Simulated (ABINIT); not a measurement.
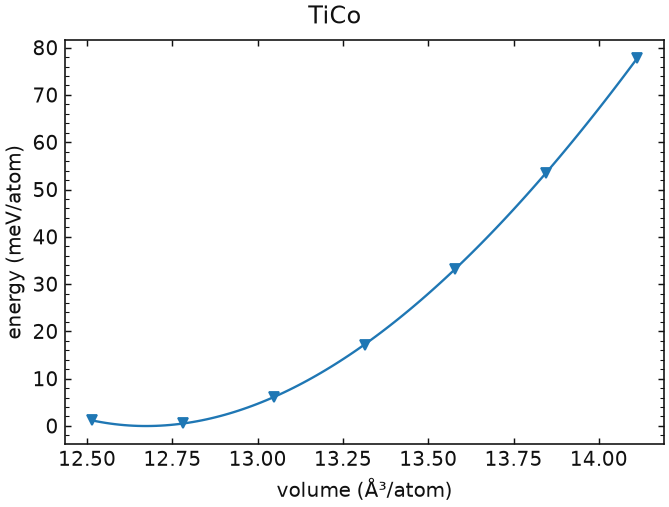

Plotted: energy against volume for TiCo, space group Pm-3m (No. 221).

Cell as given: a = 2.986 Å, b = 2.986 Å, c = 2.986 Å, α = 90.00°, β = 90.00°, γ = 90.00°; 2 atoms.

Method: plane-wave DFT, collinear spins; energies at scaled volumes of the given cell, shape and fractions fixed, counted from the fit's minimum, third-order Birch-Murnaghan fit (ABINIT 10.8.3). Level: PBEsol, collinear spin.

```
       setting                                    value
        k mesh                                    9×9×9
   occupations                              Fermi–Dirac
smearing width                                  0.05 eV
    potentials  PseudoDojo NC SR PBEsol v0.4.1 standard
   wave cutoff                                  1306 eV
```

**How stiff is the solid, and where is its volume at rest?**

A third-order Birch–Murnaghan fit gives V0 = 12.67 Å³/atom, B0 = 188 GPa and B′ = 4.8.

Limits of the calculation: pressures at fixed basis lie under the slope of the energies.

The computed values:

```csv
volume (Å³/atom),energy (meV/atom)
12.51,1.20
12.78,0.53
13.05,6.10
13.31,17.22
13.58,33.23
13.85,53.56
14.11,77.71
```

The PBEsol equation of state behind this (2 atoms in its input) needed 17 min of wall time on one thread of Arm Neoverse V2. Command: `abinit run.abi > log 2>&1`. The host was shared with other jobs.
